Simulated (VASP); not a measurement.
# YB₆: electron bands

YB₆ (space group Pm3̄m, No. 221), with a = 3.978 Å. The plot shows bands calculated in VASP with the LDA functional (7 × 7 × 7 k-points). Dots are the computed points. Zero is the Fermi level.

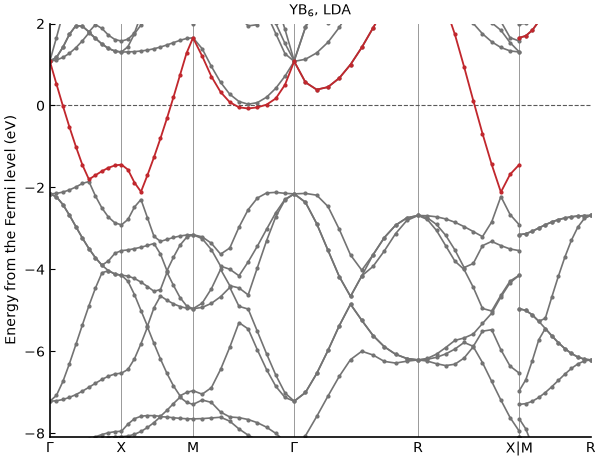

There is no gap: one band passes through the Fermi level on the path. It runs from −2.12 eV between X and R (about 18 % of the way from X) to 3.02 eV between R and X (about 9 % of the way from R).

Run time: 9.6 s on 8 MPI ranks of Intel Xeon 6975P-C (Granite Rapids), shared host (VASP, SCF and bands, LDA, YB6, 7 atoms, k-mesh 7×7×7, cutoff 420 eV).
